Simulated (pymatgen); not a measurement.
# Li₂CrO₄ in two crystal structures

Li₂CrO₄ is shown here in two structures: triclinic P1̄ with a = 5.170 Å, b = 5.390 Å, c = 7.769 Å, α = 83.2°, β = 70.9° and γ = 65.2°, and orthorhombic Pmn2₁ with a = 6.659 Å, b = 5.362 Å and c = 5.068 Å; both cells were computed by DFT. Both patterns are computed, not measured: kinematic X-ray intensities for Fe Kα radiation (1.9373 Å) from 2° to 40°, with the atoms at rest and neutral spherical atoms. Lines under 1 % of the strongest are left out.

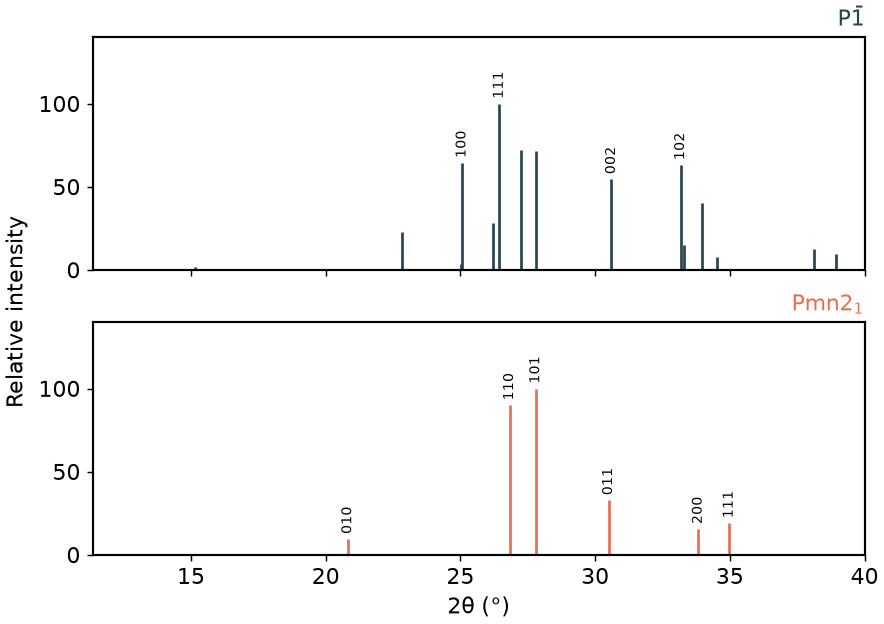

A line at 25.06° (64 %) points to P1̄: Pmn2₁ has none within 0.6° of it. The P1̄ form takes 13.3 Å³ an atom, the Pmn2₁ form 12.9 Å³. The simulation doesn't tell which of the two is stable.

Measured cost of the runs behind these results (pymatgen, X-ray powder pattern, Li2CrO4): 2 runs, 1.4 s each, on 1 thread of Arm Neoverse V1, shared host.
